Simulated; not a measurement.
# SnO₂: electron bands

A slab with the composition SnO₂, 12.6 Å thick; a = 3.187 Å and b = 6.701 Å in the plane. The plot shows bands computed with LDA (a plane-wave cutoff of 420 eV and 10 × 4 × 1 k-points). Dots are the computed points. Zero is the top of the valence band.

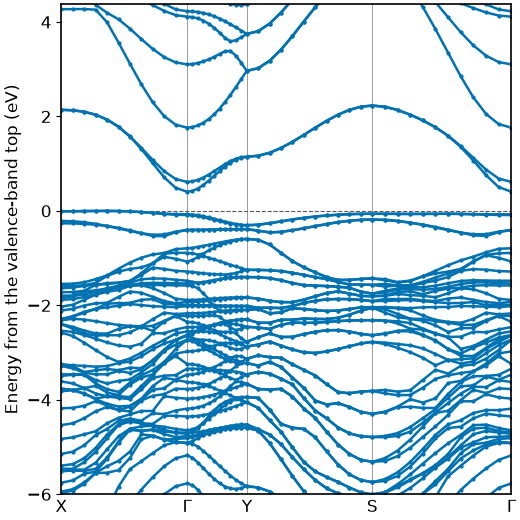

Along this path the valence-band top lies between X and Γ (about 36 % of the way from X) and the conduction-band bottom at Γ. That makes an indirect gap of 0.41 eV. Vertical transitions start at 0.48 eV, at Γ. Spin–orbit coupling is left out.

The run (SCF and bands, LDA, SnO2, 24 atoms, k-mesh 10×4×1, cutoff 420 eV) took 57 s on 4 threads of Intel Xeon Platinum 8375C at 2.90GHz (Ice Lake), shared host.
